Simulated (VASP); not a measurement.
# Bands of Mo along high-symmetry lines

Mo in the cubic space group Im3̄m, a = 3.147 Å. The plot shows bands calculated in VASP with the PBE functional (17 × 17 × 17 k-points). Zero is the Fermi level.

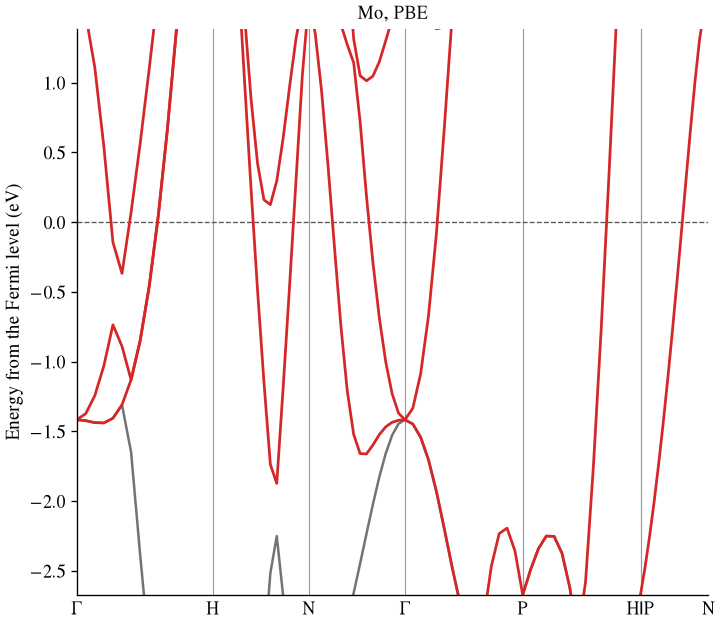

Three bands cross the Fermi level on these lines, so there is no gap. The lowest of them runs from −3.09 eV between P and Γ (about 40 % of the way from P) to 3.95 eV at H. Another, higher up, runs from −1.42 eV at Γ to 3.95 eV at H. Spin–orbit coupling isn't included.

Measured cost: 10 s on 2 MPI ranks of Intel Xeon Platinum 8488C (Sapphire Rapids), shared host (VASP, SCF and bands, PBE, Mo, 1 atom, k-mesh 17×17×17, cutoff 400 eV).
